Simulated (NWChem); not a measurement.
**B3LYP/def2-SVP run of SiS (SMILES [Si-]#[S+])**

Aim: the vertical ionisation energy of SiS at B3LYP/def2-SVP, from 2 runs. 

Program for the calculation: NWChem 7.3.0.

**Measured values to compare with.**

NIST CCCBDB quotes, for the gas: dipole moment 1.73 D.

How close the calculation comes is told below.

## (1) The system as given

The species is SiS (2 atoms), meant as a singlet with charge 0. SMILES: `[Si-]#[S+]`. Geometry: the measured bond length.

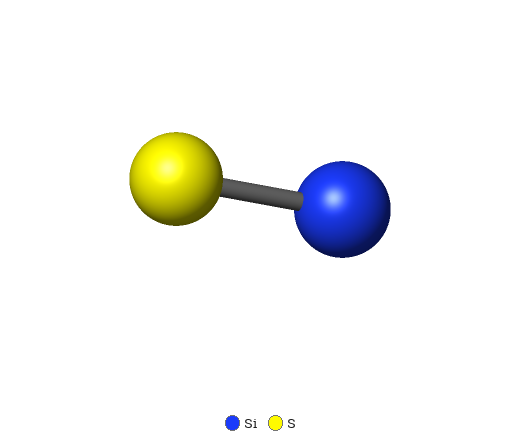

The structure, seen from a chosen angle (silicon blue, sulfur yellow).

## (2) A single-point energy at B3LYP/def2-SVP

a.nw reads:

```
start a
title "SSi B3LYP"
memory total 2200 mb
geometry units angstrom noautosym nocenter noautoz
  Si    0.000000    0.000000    0.000000
  S     0.000000    0.000000    1.929321
end
basis spherical bse
  Si library def2-SVP
  S library def2-SVP
end
dft
  xc b3lyp
  mult 1
  grid fine
  convergence energy 1e-08
  iterations 100
  mulliken
  noprint "final vectors analysis"
end
task dft energy
```

Launch:

```console
$ nwchem a.nw > a.out
```

Standard output:

```text
[...]
          Wavefunction type:  closed shell.
          No. of atoms     :     2
          No. of electrons :    30
[...]
          Charge           :     0
          Spin multiplicity:     1
[...]
          AO basis - number of functions:    36
[...]
              XC Information
              --------------
                         B3LYP Method XC Potential
                     Hartree-Fock (Exact) Exchange  0.200
                        Slater Exchange Functional  0.800 local
                    Becke 1988 Exchange Functional  0.720 non-local
              Lee-Yang-Parr Correlation Functional  0.810
                  VWN I RPA Correlation Functional  0.190 local
[...]
 d= 0,ls=0.0,diis     1   -687.4579508432 -7.49D+02  4.58D-02  2.88D-01     0.2
[...]
 d= 0,ls=0.0,diis     8   -687.5122051167 -2.38D-11  1.26D-06  6.22D-10     0.8
         Total DFT energy =     -687.512205116684
      One electron energy =    -1073.298398905199
           Coulomb energy =      370.930515086670
    Exchange-Corr. energy =      -46.583399489878
 Nuclear repulsion energy =       61.439078191723
[...]
      Total Density - Mulliken Population Analysis
     ---------------------------------------------
    Atom       Charge   Shell Charges
 -----------   ------   -------------------------------------------------------
    1 Si  14    13.79   2.00  1.99  1.35  0.54  5.92  0.97  0.91  0.12
    2 S   16    16.21   2.00  1.98  1.28  0.63  5.93  1.80  2.56  0.03
[...]
```

Run time: 1.5 s. Hardware: 1 thread of AMD EPYC 9R45 (Zen 5), shared host; peak memory 0.11 GiB.

## (3) The doublet cation

m1.nw reads:

```
start m1
title "silylene, thioxo-"
memory total 2200 mb
charge 1

geometry noautosym nocenter noautoz
  Si     0.000000     0.000000     0.000000
  S      0.000000     0.000000     1.929321
end

basis spherical bse
  * library def2-SVP
end

dft
  xc b3lyp
  mult 2
  grid fine
  convergence energy 1e-08
  iterations 100
  mulliken
  noprint "final vectors analysis"
end

task dft energy
```

Launch:

```console
$ nwchem m1.nw > m1.out
```

Standard output:

```text
[...]
          Wavefunction type:  spin polarized.
          No. of atoms     :     2
          No. of electrons :    29
[...]
          Charge           :     1
          Spin multiplicity:     2
[...]
          AO basis - number of functions:    36
[...]
              XC Information
              --------------
                         B3LYP Method XC Potential
                     Hartree-Fock (Exact) Exchange  0.200
                        Slater Exchange Functional  0.800 local
                    Becke 1988 Exchange Functional  0.720 non-local
              Lee-Yang-Parr Correlation Functional  0.810
                  VWN I RPA Correlation Functional  0.190 local
[...]
 d= 0,ls=0.0,diis     1   -686.9081494438 -7.48D+02  4.26D-02  4.13D-01     0.2
[...]
 d= 0,ls=0.0,diis    12   -687.1282735031 -6.36D-09  1.93D-06  4.91D-10     1.7
[...]
         Total DFT energy =     -687.128273503126
      One electron energy =    -1064.200485599427
           Coulomb energy =      361.908144083700
    Exchange-Corr. energy =      -46.275010179122
 Nuclear repulsion energy =       61.439078191723
[...]
      Total Density - Mulliken Population Analysis
     ---------------------------------------------
    Atom       Charge   Shell Charges
 -----------   ------   -------------------------------------------------------
    1 Si  14    13.21   2.00  1.99  1.43  0.23  5.92  0.90  0.63  0.12
    2 S   16    15.79   2.00  1.99  1.37  0.53  5.92  1.75  2.20  0.04
[...]
      <S2> =      0.7559 (Exact =     0.7500)
[...]
```

It took 2.2 s on 1 thread of AMD EPYC 9R45 (Zen 5), shared host; peak memory 0.11 GiB.

## (4) Outcome

Level: B3LYP/def2-SVP.

| quantity | value |
| --- | --- |
| singlet SiS: total energy | -687.51221 Eh |
| singlet SiS: dipole moment | 1.44 D |
| doublet cation: total energy | -687.12827 Eh |
| doublet cation: ⟨S²⟩ | 0.756 |
| vertical ionisation energy (to the doublet cation) | 10.447 eV |

Removing an electron at fixed nuclei costs 10.45 eV (241 kcal/mol). At B3LYP/def2-SVP: The measured dipole moment is 1.73 D (NIST CCCBDB); the computed value is 0.29 D (17 %) too low.
